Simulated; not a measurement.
# Magnetic couplings in KNiF₃

KNiF₃ in the cubic space group Pm3̄m, with a = 4.008 Å. The couplings belong to the antiferromagnetic state, calculated with the PBEsol+U functional (a plane-wave cutoff of 420 eV and 4 × 8 × 8 k-points for the magnetic cell of 10 atoms), with U = 6 eV on Ni d; the moments are 1.72 μB on Ni, counted near the atoms alone. They come from small turns of the moments, whose directions were held while everything else could respond. J is defined by E = −Σ J(ij) e(i)·e(j), with unit vectors along the moments and each pair counted twice, so positive values favour parallel moments.

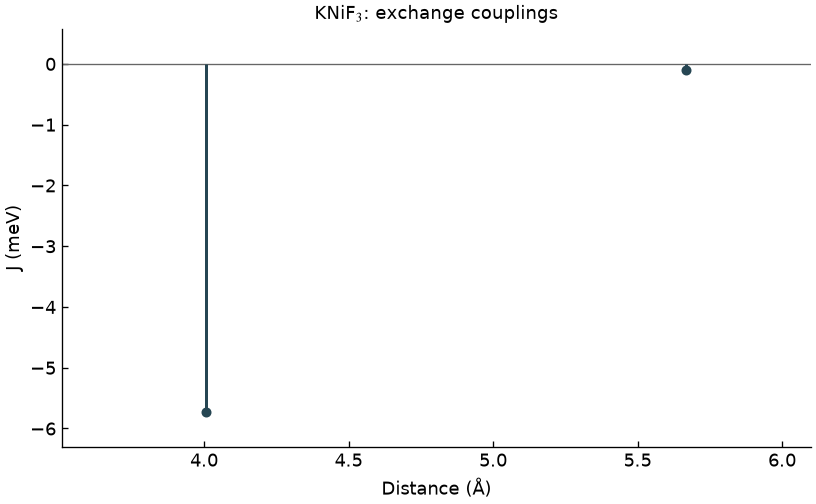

The couplings that matter, and how the neighbours point in this state:

| distance (Å) | parallel neighbours | antiparallel neighbours | J (meV) |
| --- | --- | --- | --- |
| 4.01 | 0 | 6 | −5.73 |
| 5.67 | 12 | 0 | −0.10 |

## Exercises

1. What is the strongest coupling?
2. Add up the couplings of one atom, with a plus sign for parallel and a minus sign for antiparallel neighbours. Which ordering temperature does mean-field theory give?

## Answers

1. Pairs Ni–Ni at 4.01 Å (6 neighbours) have the strongest coupling: −5.73 meV, which favours antiparallel moments.
2. The sum is 33.2 meV. Mean-field theory for classical spins gives T = 2 × 33.2 meV / (3 k_B) = 257 K. Couplings too weak for the table change this by about one percent, and fluctuations bring the real transition of such a model lower.

As a check, the couplings were set against total energies of other collinear orders: the costliest of the three lies 71.0 meV a magnetic atom above this state in self-consistent runs, and 68.7 meV by the couplings. The measured Néel temperature is about 245 K (arXiv:2110.13026). The cell is a computed one from the Materials Project, not a measured one.

Measured cost of the runs behind these results (PBEsol+U, spin-polarised, KNiF3, cutoff 420 eV), all on 4 threads of Arm Neoverse V2, shared host:

| run | atoms | k-mesh | wall time |
| --- | --- | --- | --- |
| SCF | 5 | 8×8×8 | 6.7 s |
| SCF | 10 | 8×8×4 | 12 s |
| SCF | 10 | 8×4×8 | 8.8 s |
| SCF, exchange couplings and bands, from a saved state | 10 | 4×8×8 | 3.4 min |

Each time is that of one step. Some steps read the files of earlier runs, which need not all be listed here.
